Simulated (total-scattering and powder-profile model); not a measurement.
# G(r) of MnGeO₃ with X-rays and with neutrons

MnGeO₃ (space group R3̄, No. 148), with a = 5.015 Å and c = 14.324 Å. Both functions were computed from this structure, cut at Q = 18 Å⁻¹.

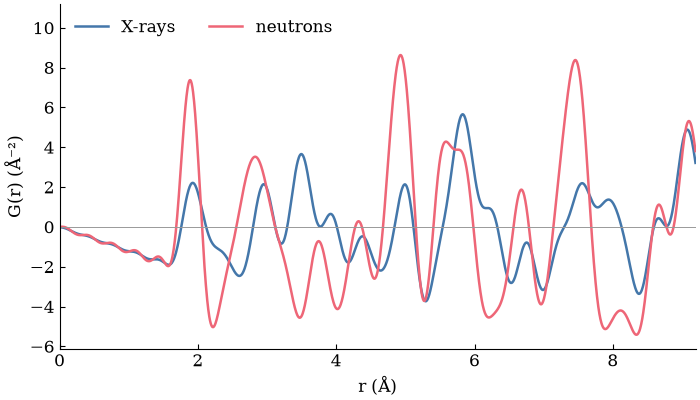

Every pair of atoms contributes at the same distance to both curves, but not with the same weight, since it counts by the product of what both atoms scatter. Mn–Ge pairs, nearest at 2.97 Å, have a weight of 3.05 with X-rays and −1.60 with neutrons (1 would be a pair of average scatterers). With a negative weight such pairs lower the curve where they lie. X-rays weigh atoms by their electrons (Ge 32, Mn 25 and O 8), neutrons by nuclear scattering lengths (Ge 8.2 fm, Mn −3.7 fm and O 5.8 fm).
